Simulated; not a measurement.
**The substitutional impurity Li_Mg in MgO (Fm-3m) at charge −1**

One charge state (−1) of a substitutional impurity in MgO (Fm-3m), run in a cell of 54 host atoms with 1 Mg taken out and 1 Li put in.

Calculated with an electronic-structure code; plane-wave PAW DFT, r2SCAN; relaxation and single points of a defect supercell at fixed charge in a uniform background.

## Step 1: Starting point

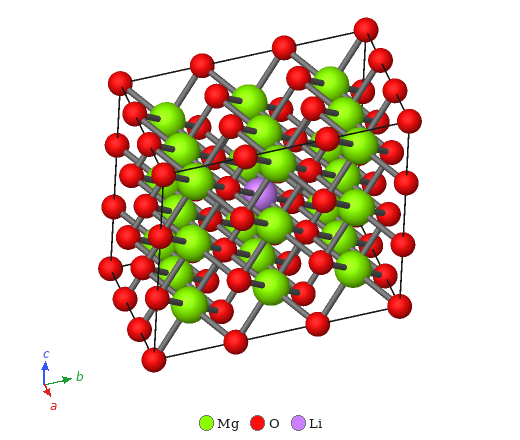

The cell as given, slightly off an axis (magnesium green, oxygen red, lithium purple). Bonds to atoms that aren't drawn are left out. Some periodic images of atoms are drawn too.

The cell holds 54 atoms: 26 Mg, 27 O and 1 Li. Its edges and angles: a = 8.925 Å, b = 8.925 Å, c = 8.925 Å, α = 60.0°, β = 60.0°, γ = 60.0°. It derives from MgO (space group Fm-3m). Nearest the centre at fractional (0.667, 0.667, 0.333): Li51 at 0.00 Å, O28 at 2.10 Å, O44 at 2.10 Å, O32 at 2.10 Å, O34 at 2.10 Å, O46 at 2.10 Å, O50 at 2.10 Å, Mg9 at 2.98 Å. The cell carries charge −1.

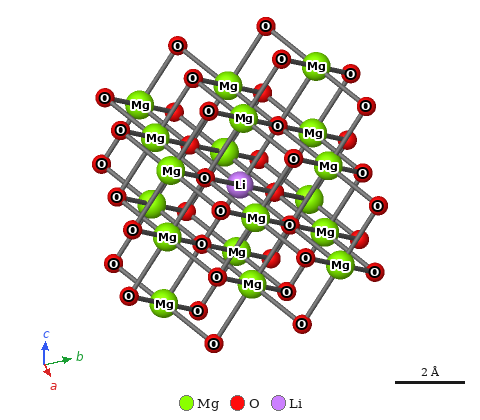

The atoms within 5 Å of the centre.

Screening for the image-charge correction: ε∞ = 3.24, ε0 = 10.37, from a response run on this crystal (DFPT, PBEsol) at that run's own cell.

The cell's shortest repeat is 8.9 Å.

## Step 2: Relaxation, r2SCAN

Each atom starts 0.05 Å or so off its site in a random direction: a symmetric start keeps its symmetry, and would miss off-centre moves and Jahn–Teller distortions. Forces are taken at one point at (¼, ¼, ¼). The cell holds 1 electron more than the neutral one, with a uniform background that keeps it neutral on the whole.

Contents of qm1.relax/input.yaml:

```yaml
crystal:
  lattice:
    - [0.0, 6.31124291, 6.31124291]
    - [6.31124291, 0.0, 6.31124291]
    - [6.31124291, 6.31124291, 0.0]
  atoms:
    - { symbol: Mg, position: [0.0, 0.0, 0.0] }
    - { symbol: O, position: [0.16666667, 0.16666667, 0.16666667] }
    - { symbol: Mg, position: [0.0, 0.0, 0.33333333] }
    - { symbol: O, position: [0.16666667, 0.16666667, 0.5] }
    - { symbol: Mg, position: [0.0, 0.0, 0.66666667] }
    - { symbol: O, position: [0.16666667, 0.16666667, 0.83333333] }
    - { symbol: Mg, position: [0.0, 0.33333333, 0.0] }
    - { symbol: O, position: [0.16666667, 0.5, 0.16666667] }
    - { symbol: Mg, position: [0.0, 0.33333333, 0.33333333] }
    - { symbol: O, position: [0.16666667, 0.5, 0.5] }
    - { symbol: Mg, position: [0.0, 0.33333333, 0.66666667] }
    - { symbol: O, position: [0.16666667, 0.5, 0.83333333] }
    - { symbol: Mg, position: [0.0, 0.66666667, 0.0] }
    - { symbol: O, position: [0.16666667, 0.83333333, 0.16666667] }
    - { symbol: Mg, position: [0.0, 0.66666667, 0.33333333] }
    - { symbol: O, position: [0.16666667, 0.83333333, 0.5] }
    - { symbol: Mg, position: [0.0, 0.66666667, 0.66666667] }
    - { symbol: O, position: [0.16666667, 0.83333333, 0.83333333] }
    - { symbol: Mg, position: [0.33333333, 0.0, 0.0] }
    - { symbol: O, position: [0.5, 0.16666667, 0.16666667] }
    - { symbol: Mg, position: [0.33333333, 0.0, 0.33333333] }
    - { symbol: O, position: [0.5, 0.16666667, 0.5] }
    - { symbol: Mg, position: [0.33333333, 0.0, 0.66666667] }
    - { symbol: O, position: [0.5, 0.16666667, 0.83333333] }
    - { symbol: Mg, position: [0.33333333, 0.33333333, 0.0] }
    - { symbol: O, position: [0.5, 0.5, 0.16666667] }
    - { symbol: Mg, position: [0.33333333, 0.33333333, 0.33333333] }
    - { symbol: O, position: [0.5, 0.5, 0.5] }
    - { symbol: Mg, position: [0.33333333, 0.33333333, 0.66666667] }
    - { symbol: O, position: [0.5, 0.5, 0.83333333] }
    - { symbol: Mg, position: [0.33333333, 0.66666667, 0.0] }
    - { symbol: O, position: [0.5, 0.83333333, 0.16666667] }
    - { symbol: Mg, position: [0.33333333, 0.66666667, 0.33333333] }
    - { symbol: O, position: [0.5, 0.83333333, 0.5] }
    - { symbol: Mg, position: [0.33333333, 0.66666667, 0.66666667] }
    - { symbol: O, position: [0.5, 0.83333333, 0.83333333] }
    - { symbol: Mg, position: [0.66666667, 0.0, 0.0] }
    - { symbol: O, position: [0.83333333, 0.16666667, 0.16666667] }
    - { symbol: Mg, position: [0.66666667, 0.0, 0.33333333] }
    - { symbol: O, position: [0.83333333, 0.16666667, 0.5] }
    - { symbol: Mg, position: [0.66666667, 0.0, 0.66666667] }
    - { symbol: O, position: [0.83333333, 0.16666667, 0.83333333] }
    - { symbol: Mg, position: [0.66666667, 0.33333333, 0.0] }
    - { symbol: O, position: [0.83333333, 0.5, 0.16666667] }
    - { symbol: Mg, position: [0.66666667, 0.33333333, 0.33333333] }
    - { symbol: O, position: [0.83333333, 0.5, 0.5] }
    - { symbol: Mg, position: [0.66666667, 0.33333333, 0.66666667] }
    - { symbol: O, position: [0.83333333, 0.5, 0.83333333] }
    - { symbol: Mg, position: [0.66666667, 0.66666667, 0.0] }
    - { symbol: O, position: [0.83333333, 0.83333333, 0.16666667] }
    - { symbol: Li, position: [0.66666667, 0.66666667, 0.33333333] }
    - { symbol: O, position: [0.83333333, 0.83333333, 0.5] }
    - { symbol: Mg, position: [0.66666667, 0.66666667, 0.66666667] }
    - { symbol: O, position: [0.83333333, 0.83333333, 0.83333333] }
  host:
    repeats: [3, 3, 3]
    atoms:
      - { symbol: Mg, position: [0.0, 0.0, 0.0] }
      - { symbol: O, position: [0.5, 0.5, 0.5] }
total_charge: -1
basis:
  ecutwfc: 500
  xc_grid: 2
hamiltonian:
  xc: r2scan
  pseudopotentials: { kind: paw, paw: { folder: soft_1 } }
kpoints:
  mp_grid: { grid: [1, 1, 1], shift: [0.25, 0.25, 0.25] }
scf:
  occupations: { method: fixed }
  max_iter: 100
output:
  forces: true
  charged_corrections:
    epsilon: 3.24
    static_epsilon: 10.37
    defect_position: [0.666667, 0.666667, 0.333333]
relax:
  f_tol: 0.02
  max_steps: 80
  random_displacement: { amplitude: 0.05, seed: 3691 }
checkpoint:
  write: "../qm1.relax.run"
  compress: false
  write_wavefunctions: true
  write_every: 100000
```

The run is started by

```console
> dft run input.yaml --threads 4 --pin off --max-ram 7536MiB --backend cpu --events-out ev --progress --plain --runs-dir out
```

Numbers of over 12 decimals in the logs are rounded to 6 here.

The program printed:

```text
[... repeated set-up lines and file paths are left out, and long positions are rounded to six places ...]
Engine: dft, x86_64-unknown-linux-gnu
Pseudopotentials: kind: paw
Pseudopotential: Mg, paw, valence charge 10, recommended cutoff 500 eV (meta_gga), soft_1/Mg.paw
Pseudopotential: O, paw, valence charge 6, recommended cutoff 500 eV (meta_gga), soft_1/O.paw
Pseudopotential: Li, paw, valence charge 3, recommended cutoff 500 eV (meta_gga), soft_1/Li.paw
Functional definition: r2SCAN
  parameter k0 = 0.174
  parameter k1 = 0.065
  parameter a1 = 4.9479
  exchange = r2scan_x(k0 = k0, k1 = k1, a1 = a1)
  correlation = r2scan_c
Crystal: 54 atoms, lattice volume = 502.776 Å³
Basis set: ecut = 500 eV, 12675 PW (Γ), exchange–correlation on 144×144×144 points (8 copies of the dense FFT grid, shifted against one another)
Bands: 267, of which v1, the nominal top of the filled ones, is band 213 counted from 1 (212 counted from 0)
Symmetry: 1 space group operations
k-points: 1
Non-local potential: Mg, projectors of the file, l = 0: 3, l = 1: 2, l = 2: 1
Non-local potential: O, projectors of the file, l = 0: 2, l = 1: 2, l = 2: 1
Non-local potential: Li, projectors of the file, l = 0: 3, l = 1: 2, l = 2: 1
PAW form: soft (Blöchl's): semilocal exchange-correlation on the pseudo side does not see the compensation charge
PAW frozen core: Mg, regenerated for the run's functional (the file was generated under x = pbe(κ = 0.804, μ = 0.219515), c = pbe(β = 0.066725))
PAW frozen core: O, regenerated for the run's functional (the file was generated under x = pbe(κ = 0.804, μ = 0.219515), c = pbe(β = 0.066725))
PAW one-centre angular grid: Mg, 302 points (default); XC on 224 Gauss nodes
PAW one-centre angular grid: O, 302 points (default); XC on 160 Gauss nodes
PAW one-centre angular grid: Li, 302 points (default); XC on 295 of its mesh's 2161 points in the sphere
Initial density: superposition of atomic densities (chi_scale 0.1, normalization cell, long waves kept (reshape's long-wave potential 0.17 eV rms))
Initial wavefunctions: pseudopotential atomic-orbital guess
Functional: x = r2scan, c = r2scan; τ floored in thin density (d = 2e-4 eV/Å³)
SCF iter   1: F=—  HF=-65708.374573 eV  |F-HF|=—  |Δ(HF+E_count)|=         —  Δρ=7.44e-2  dr2=1.47e1  dr2_τ=1.92e0  ethr=3.10e-3  ⟨swp⟩=6.0  Hψ=760  notcnv=0  defer=52
preconditioner: auto → Resta (q_TF=auto, 2.654 Å⁻¹)  ε∞=3.0  [insulator: Δε(μ)=5.288 eV  Ē_g=17.185 eV  n_scr=168 (ndim 8)  ℏωp=24.3 eV  f_vac=0.000  ε∞_Penn≈3.0]
SCF iter   2: F=—  HF=-65716.390585 eV  |F-HF|=—  |Δ(HF+E_count)|=    8.02e0  Δρ=3.85e-2  dr2=4.56e0  dr2_τ=2.41e-1  ethr=3.10e-3  ⟨swp⟩=2.0  Hψ=477  notcnv=0  defer=47
SCF iter   3: F=—  HF=-65719.888544 eV  |F-HF|=—  |Δ(HF+E_count)|=    3.50e0  Δρ=9.14e-3  dr2=2.16e-1  dr2_τ=3.27e-2  ethr=1.07e-3  ⟨swp⟩=2.0  Hψ=394  notcnv=0  defer=52
SCF iter   4: F=—  HF=-65720.047449 eV  |F-HF|=—  |Δ(HF+E_count)|=   1.59e-1  Δρ=3.16e-3  dr2=3.96e-2  dr2_τ=5.39e-3  ethr=5.07e-5  ⟨swp⟩=3.0  Hψ=326  notcnv=0  defer=52
SCF iter   5: F=—  HF=-65720.043964 eV  |F-HF|=—  |Δ(HF+E_count)|=   3.49e-3  Δρ=7.21e-4  dr2=1.29e-3  dr2_τ=1.24e-4  ethr=9.30e-6  ⟨swp⟩=2.0  Hψ=393  notcnv=0  defer=52
SCF iter   6: F=—  HF=-65720.046800 eV  |F-HF|=—  |Δ(HF+E_count)|=   2.84e-3  Δρ=2.29e-4  dr2=1.85e-4  dr2_τ=2.25e-5  ethr=3.03e-7  ⟨swp⟩=2.0  Hψ=332  notcnv=0  defer=52
SCF iter   7: F=-65720.046793 eV  HF=-65720.046788 eV  |F-HF|=5.02e-6  |Δ(HF+E_count)|=   1.18e-5  Δρ=5.07e-5  dr2=5.47e-6  dr2_τ=9.07e-7  ethr=2.35e-9  ⟨swp⟩=3.0  Hψ=857  notcnv=0
SCF 1 converged in 7 iterations: F = -65720.046793 eV  dr2 = 5.47e-6
  greatest PAW one-centre occupation: 1.000 electrons in one spin orbital (limit 2), on the Mg atom at site 8 (counted from 0), in its partial waves of l = 0
relax step   1: F+E_penalty+E_count = -65720.04679309 eV  Δ(F+E_penalty+E_count) = +0.000e0 eV  max|allowed force component| = 1.548e0 eV/Å  Δτ_max = 0.0000 Å  (7 SCF iters, dr2 threshold 1.00e-5 eV, accepted)
[... the SCF cycles and remarks between the steps are left out from here to the last step ...]
relax step   2: F+E_penalty+E_count = -65720.80372695 eV  Δ(F+E_penalty+E_count) = -7.569e-1 eV  max|allowed force component| = 6.685e-1 eV/Å  Δτ_max = 0.0513 Å  (6 SCF iters, dr2 threshold 1.00e-4 eV, accepted)
relax step   3: F+E_penalty+E_count = -65721.10857394 eV  Δ(F+E_penalty+E_count) = -3.048e-1 eV  max|allowed force component| = 3.309e-2 eV/Å  Δτ_max = 0.0560 Å  (6 SCF iters, dr2 threshold 2.79e-5 eV, accepted)
relax step   4: F+E_penalty+E_count = -65721.10857457 eV  Δ(F+E_penalty+E_count) = -6.308e-7 eV  max|allowed force component| = 3.303e-2 eV/Å  Δτ_max = 0.0000 Å  (3 SCF iters, accepted)
SCF iter   1: F=—  HF=-65721.108925 eV  |F-HF|=—  |Δ(HF+E_count)|=         —  Δρ=3.79e-4  dr2=4.40e-4  dr2_τ=3.58e-3  ethr=1.30e-6  ⟨swp⟩=5.0  Hψ=472  notcnv=0  defer=52
SCF iter   2: F=—  HF=-65721.108929 eV  |F-HF|=—  |Δ(HF+E_count)|=   3.91e-6  Δρ=2.10e-4  dr2=1.44e-4  dr2_τ=1.04e-5  ethr=1.03e-7  ⟨swp⟩=2.0  Hψ=393  notcnv=0  defer=52
SCF iter   3: F=—  HF=-65721.108956 eV  |F-HF|=—  |Δ(HF+E_count)|=   2.63e-5  Δρ=4.37e-5  dr2=5.32e-6  dr2_τ=1.37e-6  ethr=3.37e-8  ⟨swp⟩=2.0  Hψ=435  notcnv=0  defer=46
SCF iter   4: F=—  HF=-65721.109527 eV  |F-HF|=—  |Δ(HF+E_count)|=   5.72e-4  Δρ=1.87e-5  dr2=7.87e-7  dr2_τ=9.88e-8  ethr=1.25e-9  ⟨swp⟩=2.0  Hψ=329  notcnv=0  defer=45
SCF iter   5: F=—  HF=-65721.109528 eV  |F-HF|=—  |Δ(HF+E_count)|=   4.92e-7  Δρ=6.74e-6  dr2=1.57e-7  dr2_τ=1.96e-8  ethr=1.85e-10  ⟨swp⟩=2.0  Hψ=409  notcnv=0  defer=45
SCF iter   6: F=-65721.109528 eV  HF=-65721.109528 eV  |F-HF|=2.18e-10  |Δ(HF+E_count)|=   2.14e-8  Δρ=1.38e-6  dr2=5.40e-9  dr2_τ=7.17e-10  ethr=2.35e-11  ⟨swp⟩=4.0  Hψ=700  notcnv=0
SCF 5 converged in 6 iterations: F = -65721.109528 eV  dr2 = 5.40e-9
relax step   5: F+E_penalty+E_count = -65721.10952782 eV  Δ(F+E_penalty+E_count) = -9.533e-4 eV  max|allowed force component| = 2.174e-3 eV/Å  Δτ_max = 0.0049 Å  (6 SCF iters, accepted)
NSCF: frozen V_eff on 1 k-points
the band table was solved once a step of the walk had ended and its energy, with any forces and stress, was formed, with the checks that follow a solve (1102 applications of the Hamiltonian). They found nothing against the state; [...]
iter 1 solved again at ethr=1.27e-12 eV; its pass at ethr=3.10e-3 eV (dr2=5.41e-9 eV) is discarded
SCF iter   1: F=—  HF=-65721.109528 eV  |F-HF|=—  |Δ(HF+E_count)|=         —  Δρ=1.38e-6  dr2=5.42e-9  dr2_τ=7.18e-10  ethr=1.27e-12  ⟨swp⟩=3.0  Hψ=1025  notcnv=0
SCF iter   2: F=-65721.109528 eV  HF=-65721.109528 eV  |F-HF|=4.95e-10  |Δ(HF+E_count)|=   1.08e-9  Δρ=5.81e-7  dr2=8.87e-10  dr2_τ=1.13e-10  ethr=1.27e-12  ⟨swp⟩=2.0  Hψ=484  notcnv=0
SCF 6 converged in 2 iterations: F = -65721.109528 eV  dr2 = 8.87e-10
NSCF: frozen V_eff on 1 k-points
the band table was solved once a step of the walk had ended and its energy, with any forces and stress, was formed, with the checks that follow a solve (782 applications of the Hamiltonian). They found nothing against the state; [...]
SCF converged after 2 iterations
Free energy (F): -65721.109528 eV
Harris-Foulkes:  -65721.109528 eV  (|F-HF|=4.95e-10)
Internal energy: -65721.109528 eV  (E = F + TS)
E sigma→0 (E₀):  -65721.109528 eV
Fermi energy:    7.520484 eV
--- Per-component energies (eV) ---
  E_band       = -8278.809707
  E_kinetic    = 6560.621772
  E_local      = -44968.907999  (includes V_loc(G=0)·N_el)
  E_nonlocal   = 6447.848966
  E_hartree    = 15005.127377
  E_xc         = -2656.417550
  E_vxc        = -3826.351115  (∫ρ·V_xc dr)
  E_paw        = -12389.773855  (= ΣΔE_a)
  E_vpaw       = -2746.604507  (= ΣTr[D̂ρ^β])
  E_aug_tail   = 0.008023  (compensation charges beyond the density's cutoff)
  E_vtau       = 244.320576  (kinetic-family band-sum trace: ∫τ·v_τ [+ j·A + Jᵃ·Aᵃ] dr)
  E_ewald      = -33718.072442
  E_core_change = -1.543820  (= ΣΔE_core)
  E_smearing   = -0.000000  (= −TS)
  E_closure    = 0.000000  (closes the sum)
  E_deformation_potential = -18.180670  (in the stress; not in F)
  Σ components = -65721.109528   (vs F -65721.109528, Δ=0.00e0)
--- Forces (eV/Å), atoms counted from 1 ---
  atom   1  Mg    -0.00083901     0.00105587     0.00083058
  atom   2  O      0.00053154     0.00082458     0.00084297
  [... 25 atoms left out ...]
  atom  28  O     -0.00101854    -0.00003186     0.00074737
  [... 3 atoms left out ...]
  atom  32  O     -0.00006611     0.00076219    -0.00064370
  [... 1 atom left out ...]
  atom  34  O     -0.00069141     0.00083924     0.00068596
  atom  35  Mg     0.00045487    -0.00004447    -0.00019617
  [... 8 atoms left out ...]
  atom  44  O      0.00112414     0.00043719    -0.00097504
  [... 1 atom left out ...]
  atom  46  O      0.00017688    -0.00102436     0.00204075
  atom  47  Mg    -0.00022898    -0.00085013    -0.00045098
  [... 2 atoms left out ...]
  atom  50  O      0.00079843     0.00175605    -0.00100487
  atom  51  Li    -0.00061215    -0.00049754    -0.00072853
  [... 1 atom left out ...]
  atom  53  Mg    -0.00199003    -0.00106962     0.00010231
  [... 1 atom left out ...]
  max |Σ_I F_I| component: 1.56e-2 eV/Å
--- Charged-cell corrections in eV (Makov–Payne, q = -1.000 e, ε = 10.370) ---
  F (periodic)     = -65721.109528  (uncorrected; the corrections below are reported, never added to it)
  E_corr1          = +0.252188  (monopole, q²α_M/2εL)
  F Makov-Payne    = -65720.857340  (F + E_corr1; no measured alignment; for a localised charge, not one spread in a band: unchecked)
  no potential alignment in this run, which stands beside a crystal: run the host's input off dft write-host-input, and read the two finished runs by dft place-levels (neither reads a slab, a wire or a sheet, whose cell leaves a vacuum)
--- Band table (eV) ---
  k-point 0: bands = ["-67.5825", "-67.5824", "-67.5801", "-67.5800", [... 259 left out ...] "21.0077", "21.2054", "21.2409", "21.2634"]
--- Relaxed structure (5 steps of the walk, 5 accepted, 0 SCFs on fresh bases) ---
  F+E_penalty+E_count = -65721.10952782 eV   max|allowed force component| = 2.174e-3 eV/Å
  atoms:
    - { symbol: Mg, position: [-0.000183, -0.000410, 0.000735] }
    - { symbol: O, position: [0.166890, 0.166643, 0.167220] }
    [... 25 atoms left out ...]
    - { symbol: O, position: [0.496056, 0.495804, 0.504476] }
    [... 3 atoms left out ...]
    - { symbol: O, position: [0.496060, 0.837465, 0.162794] }
    [... 1 atom left out ...]
    - { symbol: O, position: [0.496071, 0.837480, 0.504490] }
    - { symbol: Mg, position: [0.337765, 0.666625, 0.662802] }
    [... 8 atoms left out ...]
    - { symbol: O, position: [0.837716, 0.495816, 0.162788] }
    [... 1 atom left out ...]
    - { symbol: O, position: [0.837715, 0.495818, 0.504510] }
    - { symbol: Mg, position: [0.666900, 0.337499, 0.662811] }
    [... 2 atoms left out ...]
    - { symbol: O, position: [0.837717, 0.837492, 0.162822] }
    - { symbol: Li, position: [0.666890, 0.666673, 0.333643] }
    [... 1 atom left out ...]
    - { symbol: Mg, position: [0.666871, 0.666631, 0.662789] }
    [... 1 atom left out ...]
```

It took 56 s on 4 threads of Intel Xeon Platinum 8259CL at 2.50GHz (Skylake/Cascade Lake), shared host; peak memory 1.6 GiB; 3.2 min of CPU time.

Step by step:

```tsv
step	energy less that of the first step (eV)	largest force component (eV/Å)
1	0.0000	1.5479
2	-0.7569	0.6685
3	-1.0618	0.0331
4	-1.0618	0.0330
5	-1.0627	0.0022
```

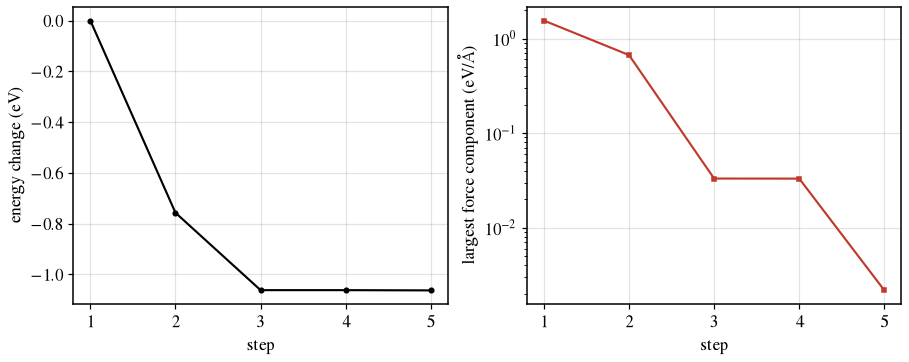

Energy and largest force along the relaxation.

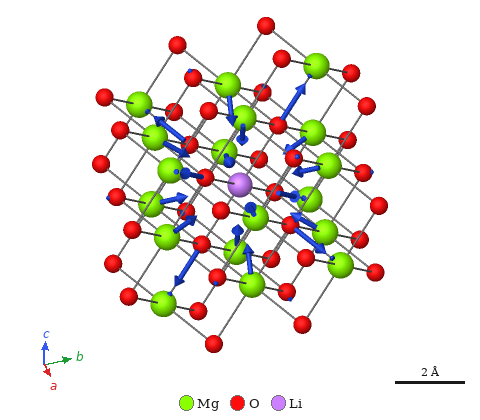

Displacements in the relaxation from the typed sites near the centre, exaggerated, the mean shift taken out; the longest in the cell stands for 0.05 Å.

The atoms that moved most (Å, from the sites as typed, ahead of the random displacement, the mean shift of all atoms taken out):

```tsv
atom	dx	dy	dz	length
O32	0.000	-0.053	0.000	0.053
O44	-0.053	0.000	0.000	0.053
O28	0.000	0.000	-0.053	0.053
O46	0.000	0.053	0.000	0.053
O34	0.053	0.000	0.000	0.053
O50	0.000	0.000	0.053	0.053
Mg15	0.000	-0.027	-0.027	0.038
Mg45	0.027	0.000	0.027	0.038
```

The largest force component ends at 0.0022 eV/Å, within the tolerance of 0.02 eV/Å. The energy fell by 1.06 eV, counted from the randomly displaced start.

Neighbours of Li51 at the end:

```tsv
atom	distance (Å)
O50	2.156
O34	2.156
O32	2.156
O46	2.157
O28	2.157
O44	2.157
Mg15	2.937
Mg39	2.937
Mg33	2.937
Mg53	2.938
Mg45	2.938
Mg21	2.938
Mg49	2.938
Mg37	2.938
Mg35	2.938
Mg13	2.938
```

(Part 1 of 2 ends here.)

[Logs are printed without paths, hosts, clocks, repeated set-up lines and the standing remarks that a program may print on its own settings, such as how far it seeks lower states.]

[Hosts, paths, dates, database ids (printed as entryN), source tags and the programs' standing remarks are cut or masked in the printed files.]

[A defect's name tells the site on which it was built; relaxed atoms can leave that site.]

[For some hosts the program warned that the k-mesh of the response run may be too coarse for force constants and the static dielectric constant; such warnings are not shown here.]
